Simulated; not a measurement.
# How the lattice of Si takes up heat

Si (space group P6₃/mmc, No. 194), with a = 3.802 Å and c = 6.289 Å. The phonons behind the curve were computed with LDA from force constants that density-functional perturbation theory gave on 3 × 3 × 2 wavevectors, at the computed lattice constants.

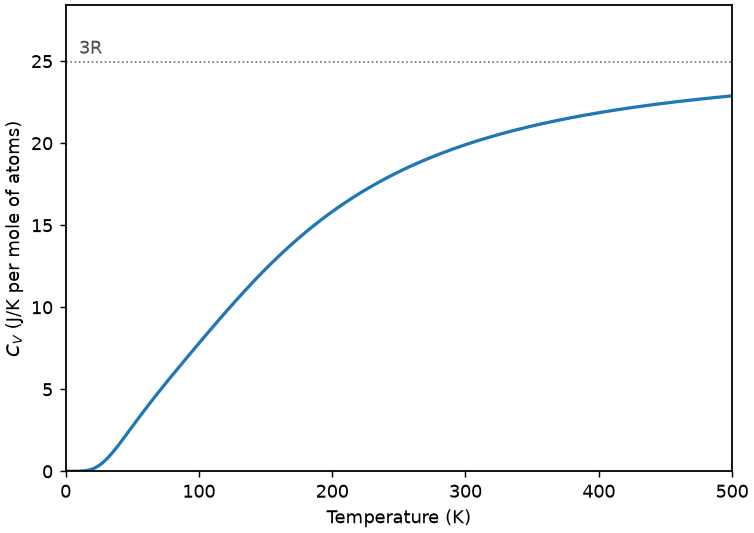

At 300 K the heat capacity is 19.9 J/K per mole of atoms, 80 % of the classical 3R = 24.9. It passes half of the classical value at 152 K. The highest phonon frequency is 508 cm⁻¹, which corresponds to 730 K: far below that temperature the stiffest modes are hardly excited. All of this is harmonic, at constant volume.

Si normally takes another structure (Fd3̄m).

The underlying crystal structure is not the ambient form of Si, or its cell was measured under non-ambient conditions.

Cost of the run (DFPT phonons, LDA, Si, 4 atoms, k-mesh 9×9×6, cutoff 420 eV, q-mesh 3×3×2): 2 min of wall time on 2 threads of AMD EPYC 7R13 (Zen 3), shared host.
